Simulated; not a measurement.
# AlH3+ (doublet): from Hartree-Fock to the top rungs at angle H2–Al1–H3 = 167.6°, aug-cc-pVDZ

How much of the correlation energy of AlH3+ (doublet) does each wave-function method recover here?

Method: aug-cc-pVDZ, core rule «outside noble gas», up to 5 orbitals frozen; program: unnamed code, Gaussian basis.

Plan: UHF; CCSD(T) on ROHF; CCSD(T) on UHF; BCCD(T) on ROHF; CISD; CCSDT(Q) on ROHF; CCSDT(Q) on UHF; CASSCF and MRCISD+Q, 3 electrons in 3 orbitals; CASSCF and NEVPT2, 3 electrons in 3 orbitals; CASSCF and MRCISD+Q, 5 electrons in 7 orbitals; CASSCF and NEVPT2, 5 electrons in 7 orbitals; Full CI.

11 further runs of the same task are left out: 4 for a known fault of the program, 5 that didn't finish, 2 set aside as unsound or not needed.

### Step 1. The geometry

The geometry derives from a PBE0/def2-TZVP stationary point (not a proven minimum). One angle is set to the value named; bond lengths are kept.

4 atoms, charge 1, spin multiplicity 2.

Atoms are counted from 1 here; the program's logs count them from 0.

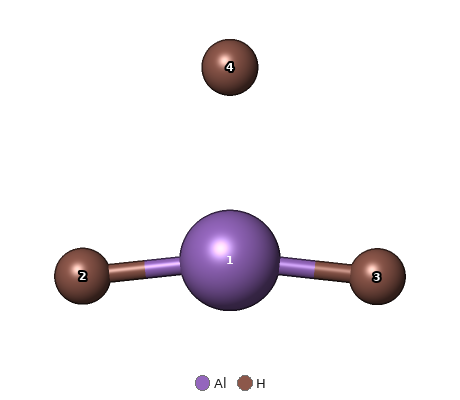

The structure; aluminium purple, hydrogen brown; atoms are numbered from 1 in the order of the file.

In the tables R marks a restricted open-shell determinant and U an unrestricted one; 'pair' is the active space of 3 electrons in 3 orbitals; 'valence' is the active space of 5 electrons in 7 orbitals; energies count from the table's Hartree-Fock row.

### Step 2. UHF

Contents of in.yaml:

```yaml
crystal:
  periodic: [false, false, false]
  atoms:
    - {symbol: Al, position_ang: [0.000000, 0.057143, 0.000000]}
    - {symbol: H, position_ang: [0.000000, 0.226182, -1.551198]}
    - {symbol: H, position_ang: [0.000000, 0.226189, 1.551197]}
    - {symbol: H, position_ang: [0.000000, -1.982029, 0.000004]}
basis:
  gaussian: {orbitals: aug-cc-pVDZ}
total_charge: 1
magnetization: {spin_polarized: true, initial_magnetization: 1}
hamiltonian: {xc: hf}
output: {orbitals: {seedname: orbitals}}
```

Command:

```console
$ dft run in.yaml --threads 1 --pin off --events-out ev --progress --plain --max-ram 2393MiB
```

Log:

```text
Functional definition: HF
  name "HF"
  cite "Fock, Z. Phys. 61, 126 (1930) doi:10.1007/BF01340294"
  parent pbe
  exchange = exact_x
  correlation = 0
627 factors; their error is unknown
mean field evaluation 1: about -6618.8591 eV, gradient 7.2e0 eV
mean field evaluation 2: about -6619.6238 eV, gradient 2.9e0 eV
mean field evaluation 4: about -6619.8065 eV, gradient 2.0e-1 eV
mean field evaluation 8: about -6620.0509 eV, gradient 6.0e-4 eV
mean field -6620.05090961 eV, -243.2823836966 hartree, gradient 9.1e-6 eV, S^2 0.753332; 0 other end points of the search recorded, 0 dependent functions left out
reference -6620.05090961 eV, -243.2823836966 hartree; 8, 7 occupied and 46, 47 virtual orbitals, 627 factors
Total energy: -6620.05090961 eV, -243.2823836966 hartree
```

Run time: 0.42 s. Hardware: 1 thread of Arm Neoverse N1, shared host.

From the report: ⟨S²⟩ of the determinant 0.753 (pure doublet: 0.75).

### Step 3. CCSD(T) on ROHF

Edit in.yaml of step 2 so:

```diff
@@ -10,4 +10,4 @@
 total_charge: 1
-magnetization: {spin_polarized: true, initial_magnetization: 1}
-hamiltonian: {xc: hf}
-output: {orbitals: {seedname: orbitals}}
+magnetization: {spin_polarized: false, initial_magnetization: 1}
+correlation: {method: ccsd_t, electrons: outside_noble_gas}
+output: {forces: true}
```

Same command.

Log, shortened:

```text
Functional definition: HF
  name "HF"
  cite "Fock, Z. Phys. 61, 126 (1930) doi:10.1007/BF01340294"
  parent pbe
[...]
522 factors; integrals over basis functions are off by at most 6.3e-4 eV
[...]
mean field -6620.03398501 eV, -243.2817617289 hartree, gradient 3.0e-6 eV, S^2 0.750000; 0 other end points of the search recorded, 0 dependent functions left out
5 core orbitals not correlated: weight in the atoms' cores, before any rotation towards them, 1.000 or more for the frozen orbitals, at most 0.000 for the correlated occupied ones
reference -6620.03398501 eV, -243.2817617289 hartree; 3, 2 occupied and 46, 47 virtual orbitals, 522 factors
second order -1.49311080 eV of doubles, -0.00918722 eV of singles
cycle   1  -1.85485205 eV  change   -3.5e-1 eV  update   5.0e-2
[...]
cycle  11  -2.02906155 eV  change   -1.2e-6 eV  update   2.2e-6
perturbative correction -0.02419263 eV, -0.0008890629 hartree
[...]
Total energy: -6622.08723920 eV, -243.3572174285 hartree
Atom 0 at     0.000000     0.057143     0.000000 Å, force    -0.000000     0.163536    -0.000000 eV/Å
Atom 1 at     0.000000     0.226182    -1.551198 Å, force     0.000000    -0.000565    -0.057095 eV/Å
Atom 2 at     0.000000     0.226189     1.551197 Å, force     0.000000    -0.000565     0.057095 eV/Å
Atom 3 at     0.000000    -1.982029     0.000004 Å, force    -0.000000    -0.162406     0.000000 eV/Å
Dipole moment:    -0.000000    -0.191421     0.000000 e Å
```

Wall time 5.5 s (1 thread of Arm Neoverse N1, shared host).

From the report: correlation -2.0533 eV; T1 0.021; largest double amplitude 0.05.

### Step 4. CCSD(T) on UHF

Edit in.yaml of step 3 so:

```diff
@@ -10,3 +10,3 @@
 total_charge: 1
-magnetization: {spin_polarized: false, initial_magnetization: 1}
+magnetization: {spin_polarized: true, initial_magnetization: 1}
 correlation: {method: ccsd_t, electrons: outside_noble_gas}
```

The command is unchanged.

Log, shortened:

```text
Functional definition: HF
  name "HF"
  cite "Fock, Z. Phys. 61, 126 (1930) doi:10.1007/BF01340294"
  parent pbe
[...]
522 factors; integrals over basis functions are off by at most 6.3e-4 eV
[...]
mean field -6620.05134286 eV, -243.2823996181 hartree, gradient 2.1e-6 eV, S^2 0.753332; 1 other end points of the search recorded, 0 dependent functions left out
determinant -6620.05134286 eV, -243.2823996181 hartree, with singles and doubles -6622.08812091 eV, -243.3572498310 hartree
determinant -6616.55784852 eV, -243.1540160690 hartree, with singles and doubles -6618.89452280 eV, -243.2398872652 hartree
5 core orbitals not correlated: weight in the atoms' cores, before any rotation towards them, 1.000 or more for the frozen orbitals, at most 0.000 for the correlated occupied ones
reference -6620.05134286 eV, -243.2823996181 hartree; 3, 2 occupied and 46, 47 virtual orbitals, 522 factors
second order -1.49092710 eV of doubles, -0.00000000 eV of singles
cycle   1  -2.00427063 eV  change   -1.0e-1 eV  update   1.5e-2
[...]
cycle  11  -2.01205008 eV  change   -2.2e-7 eV  update   6.8e-7
perturbative correction -0.02397591 eV, -0.0008810984 hartree
[...]
Total energy: -6622.08736885 eV, -243.3572221931 hartree
Atom 0 at     0.000000     0.057143     0.000000 Å, force     0.000000     0.163014    -0.000000 eV/Å
Atom 1 at     0.000000     0.226182    -1.551198 Å, force    -0.000000    -0.000564    -0.057342 eV/Å
Atom 2 at     0.000000     0.226189     1.551197 Å, force    -0.000000    -0.000563     0.057342 eV/Å
Atom 3 at     0.000000    -1.982029     0.000004 Å, force     0.000000    -0.161887     0.000000 eV/Å
Dipole moment:     0.000000    -0.191363     0.000000 e Å
```

Wall time 5.5 s (1 thread of Arm Neoverse N1, shared host).

From the report: ⟨S²⟩ of the determinant 0.753 (pure doublet: 0.75); correlation -2.0360 eV; T1 0.015; largest double amplitude 0.05.

### Step 5. BCCD(T) on ROHF

Edit in.yaml of step 4 so:

```diff
@@ -10,4 +10,3 @@
 total_charge: 1
-magnetization: {spin_polarized: true, initial_magnetization: 1}
-correlation: {method: ccsd_t, electrons: outside_noble_gas}
-output: {forces: true}
+magnetization: {spin_polarized: false, initial_magnetization: 1}
+correlation: {method: bccd_t, electrons: outside_noble_gas}
```

The command is unchanged.

Log, shortened:

```text
Functional definition: HF
  name "HF"
  cite "Fock, Z. Phys. 61, 126 (1930) doi:10.1007/BF01340294"
  parent pbe
[...]
522 factors; integrals over basis functions are off by at most 6.3e-4 eV
[...]
mean field -6620.03398501 eV, -243.2817617289 hartree, gradient 3.0e-6 eV, S^2 0.750000; 0 other end points of the search recorded, 0 dependent functions left out
5 core orbitals not correlated: weight in the atoms' cores, before any rotation towards them, 1.000 or more for the frozen orbitals, at most 0.000 for the correlated occupied ones
reference -6620.03398501 eV, -243.2817617289 hartree; 3, 2 occupied and 46, 47 virtual orbitals, 522 factors
second order -1.49311080 eV of doubles, -0.00918722 eV of singles
cycle   1  -1.86155509 eV  change   -3.6e-1 eV  update   5.0e-2
[...]
cycle  11  -2.02901206 eV  change   -2.0e-6 eV  update   2.5e-6
perturbative correction -0.02479690 eV, -0.0009112694 hartree
Total energy: -6622.08779398 eV, -243.3572378163 hartree
```

Wall time 2.6 s (1 thread of Arm Neoverse N1, shared host).

From the report: correlation -2.0538 eV; largest double amplitude 0.05.

### Step 6. CISD

Edit in.yaml of step 5 so:

```diff
@@ -11,2 +11,2 @@
 magnetization: {spin_polarized: false, initial_magnetization: 1}
-correlation: {method: bccd_t, electrons: outside_noble_gas}
+correlation: {active_space: {ras: {orbitals: [2, 1, 46], electrons: 5, max_holes: 2, max_particles: 2}, fixed_orbitals: true}}
```

Launched as before.

Log:

```text
Functional definition: HF
  name "HF"
  cite "Fock, Z. Phys. 61, 126 (1930) doi:10.1007/BF01340294"
  parent pbe
  exchange = exact_x
  correlation = 0
522 factors; integrals over basis functions are off by at most 6.3e-4 eV
mean field evaluation 1: about -6619.0465 eV, gradient 8.4e0 eV
mean field evaluation 2: about -6619.0459 eV, gradient 8.4e0 eV
mean field evaluation 4: about -6620.0308 eV, gradient 6.9e-1 eV
mean field evaluation 8: about -6620.0340 eV, gradient 2.9e-4 eV
mean field -6620.03398501 eV, -243.2817617289 hartree, gradient 3.0e-6 eV, S^2 0.750000; 0 other end points of the search recorded, 0 dependent functions left out
reference -6620.03398501 eV, -243.2817617289 hartree; 8, 7 occupied and 46, 47 virtual orbitals, 522 factors
state -6622.02015271 eV, -243.3547520457 hartree
Total energy: -6622.02015271 eV, -243.3547520457 hartree
```

Wall time 1.8 s (1 thread of Arm Neoverse N1, shared host).

From the report: 6,976 determinants.

### Step 7. CCSDT(Q) on ROHF

Edit in.yaml of step 6 so:

```diff
@@ -11,2 +11,2 @@
 magnetization: {spin_polarized: false, initial_magnetization: 1}
-correlation: {active_space: {ras: {orbitals: [2, 1, 46], electrons: 5, max_holes: 2, max_particles: 2}, fixed_orbitals: true}}
+correlation: {method: ccsdt_q, electrons: outside_noble_gas}
```

The command is unchanged.

Log, shortened:

```text
Functional definition: HF
  name "HF"
  cite "Fock, Z. Phys. 61, 126 (1930) doi:10.1007/BF01340294"
  parent pbe
[...]
912 factors; integrals over basis functions are off by at most 2.5e-7 eV
[...]
mean field -6620.03400676 eV, -243.2817625282 hartree, gradient 3.0e-6 eV, S^2 0.750000; 0 other end points of the search recorded, 0 dependent functions left out
5 core orbitals not correlated: weight in the atoms' cores, before any rotation towards them, 1.000 or more for the frozen orbitals, at most 0.000 for the correlated occupied ones
reference -6620.03400676 eV, -243.2817625282 hartree; 3, 2 occupied and 46, 47 virtual orbitals, 912 factors
second order -1.49311555 eV of doubles, -0.00918721 eV of singles
cycle   1  -1.85484548 eV  change   -3.5e-1 eV  update   5.1e-2
[...]
cycle  15  -2.06391207 eV  change   -8.9e-8 eV  update   3.0e-7
perturbative correction -0.00064438 eV, -0.0000236806 hartree
Total energy: -6622.09856322 eV, -243.3576335786 hartree
```

Wall time 27 s (1 thread of Arm Neoverse N1, shared host); peak memory 0.31 GiB.

From the report: correlation -2.0646 eV; T1 0.023; largest double amplitude 0.05.

### Step 8. CCSDT(Q) on UHF

Edit in.yaml of step 7 so:

```diff
@@ -10,3 +10,3 @@
 total_charge: 1
-magnetization: {spin_polarized: false, initial_magnetization: 1}
+magnetization: {spin_polarized: true, initial_magnetization: 1}
 correlation: {method: ccsdt_q, electrons: outside_noble_gas}
```

The command is unchanged.

Log, shortened:

```text
Functional definition: HF
  name "HF"
  cite "Fock, Z. Phys. 61, 126 (1930) doi:10.1007/BF01340294"
  parent pbe
[...]
912 factors; integrals over basis functions are off by at most 2.5e-7 eV
[...]
mean field -6620.05136454 eV, -243.2824004150 hartree, gradient 2.1e-6 eV, S^2 0.753332; 1 other end points of the search recorded, 0 dependent functions left out
determinant -6620.05136454 eV, -243.2824004150 hartree, with singles and doubles -6622.08814286 eV, -243.3572506377 hartree
determinant -6616.55787389 eV, -243.1540170013 hartree, with singles and doubles -6618.89454946 eV, -243.2398882447 hartree
5 core orbitals not correlated: weight in the atoms' cores, before any rotation towards them, 1.000 or more for the frozen orbitals, at most 0.000 for the correlated occupied ones
reference -6620.05136454 eV, -243.2824004150 hartree; 3, 2 occupied and 46, 47 virtual orbitals, 912 factors
second order -1.49093186 eV of doubles, -0.00000000 eV of singles
cycle   1  -1.84183174 eV  change   -3.5e-1 eV  update   5.0e-2
[...]
cycle  15  -2.04658928 eV  change   -4.4e-8 eV  update   2.8e-7
perturbative correction -0.00064004 eV, -0.0000235211 hartree
Total energy: -6622.09859387 eV, -243.3576347050 hartree
```

It took 26 s on 1 thread of Arm Neoverse N1, shared host; peak memory 0.3 GiB.

From the report: ⟨S²⟩ of the determinant 0.753 (pure doublet: 0.75); correlation -2.0472 eV; T1 0.017; largest double amplitude 0.05.

### Step 9. CASSCF and MRCISD+Q, 3 electrons in 3 orbitals

Edit in.yaml of step 8 so:

```diff
@@ -10,3 +10,3 @@
 total_charge: 1
-magnetization: {spin_polarized: true, initial_magnetization: 1}
-correlation: {method: ccsdt_q, electrons: outside_noble_gas}
+magnetization: {spin_polarized: false, initial_magnetization: 1}
+correlation: {method: fic_mrcisd_q, electrons: outside_noble_gas, active_space: {window: {electrons: 3, orbitals: 3}}}
```

The command is unchanged.

Log, shortened:

```text
Functional definition: HF
  name "HF"
  cite "Fock, Z. Phys. 61, 126 (1930) doi:10.1007/BF01340294"
  parent pbe
[...]
522 factors; integrals over basis functions are off by at most 6.3e-4 eV
[...]
mean field -6620.03398501 eV, -243.2817617289 hartree, gradient 3.0e-6 eV, S^2 0.750000; 0 other end points of the search recorded, 0 dependent functions left out
reference -6620.03398501 eV, -243.2817617289 hartree; 8, 7 occupied and 46, 47 virtual orbitals, 522 factors
state -6620.46654185 eV, -243.2976578996 hartree
contracted CI cycle   1: correlation 0.00000000 eV, 0.0000000000 hartree, residual 8.90e0 eV
contracted CI cycle   2: correlation -1.48961368 eV, -0.0547422930 hartree, residual 1.88e0 eV
contracted CI cycle   3: correlation -1.56379284 eV, -0.0574683269 hartree, residual 6.91e-1 eV
contracted CI cycle   4: correlation -1.57554682 eV, -0.0579002777 hartree, residual 2.95e-1 eV
contracted CI cycle   5: correlation -1.57809556 eV, -0.0579939423 hartree, residual 1.21e-1 eV
contracted CI cycle   6: correlation -1.57849353 eV, -0.0580085675 hartree, residual 5.58e-2 eV
contracted CI cycle   7: correlation -1.57856021 eV, -0.0580110177 hartree, residual 2.22e-2 eV
contracted CI cycle   8: correlation -1.57857137 eV, -0.0580114279 hartree, residual 9.22e-3 eV
contracted CI cycle   9: correlation -1.57857352 eV, -0.0580115067 hartree, residual 3.85e-3 eV
contracted CI cycle  10: correlation -1.57857390 eV, -0.0580115209 hartree, residual 1.66e-3 eV
contracted CI cycle  11: correlation -1.57857396 eV, -0.0580115231 hartree, residual 5.57e-4 eV
state -6620.46654185 eV, -243.2976578996 hartree; corrected -6622.11598119 eV, -243.3582736775 hartree
Total energy: -6622.11598119 eV, -243.3582736775 hartree
```

Run time: 2.6 s. Hardware: 1 thread of Arm Neoverse N1, shared host.

From the report: 9 determinants; active occupations 1.97, 1.00, 0.03.

[end of part 1 of 2]
